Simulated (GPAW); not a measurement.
Two runs for the Y L₃ edge of atom 2 in YTe (Fm-3m). Run A: GPAW, LDA, excited-electron core hole (neutral cell), 12-atom cell with 7.4 Å between holes, 3×3×3 k points, dipole transitions, Gaussian full width 1.5 eV up to 4 eV, rising linearly to 3.5 eV at 25 eV. Run B differs in one choice.

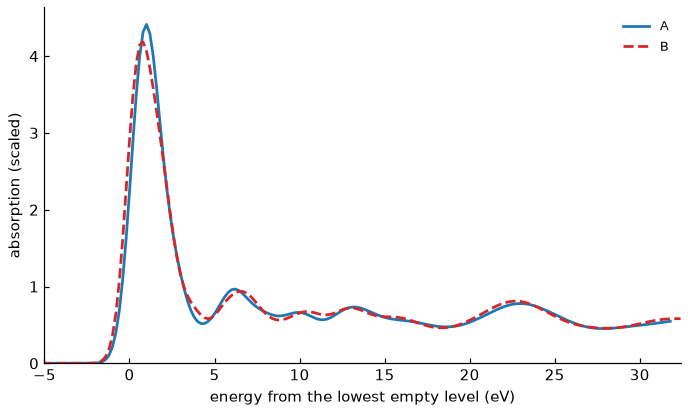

Energy from the lowest empty level; intensity scaled to a mean of 1 over the first 20 eV.

The database entry behind the starting cell differs from later determinations by our own check (0.1 to 0.3 % short, probably kX units), so it need not match the best structure at ambient conditions.

Question: What was changed?
a) the plane-wave cutoff
b) the volume of the cell
c) the size of the supercell
d) the broadening

(c): run B changes the supercell atoms from 12 to 4, and the k mesh follows the cell. The scaled spectrum changes by 11 % r.m.s. The highest intensity below 24 eV goes from 1.0 eV (4.41) to 0.8 eV (4.18). Other settings could leave a like mark; this is the one that was changed.

Measured cost of the runs behind these results (GPAW, LDA, YTe, cutoff 430 eV), all on 4 MPI ranks of Arm Neoverse V1, shared host:

| run | atoms | k-mesh | spectrum's k-mesh | empty bands | core hole | wall time |
| --- | --- | --- | --- | --- | --- | --- |
| SCF | 2 | 7×7×7 | – | – | – | 6 s |
| core-level spectrum | 12 | 3×3×3 | 3×3×3 | 233 | XCH | 5 min |
| core-level spectrum (altered settings) | 4 | 4×4×3 | 4×4×3 | 80 | XCH | 25 s |

[Hosts, paths, dates, database ids (printed as entryN), source tags and the programs' standing remarks are cut or masked in the printed files.]

[Lists of maxima count a maximum above −3 eV only where it reaches 4 % of the highest in the window and stands out from its surroundings by 2 % of it (1.5 % where it reaches 55 %); shoulders and weaker maxima are passed over, and of the rest the first, up to two pre-edge ones and the few strongest are named.]
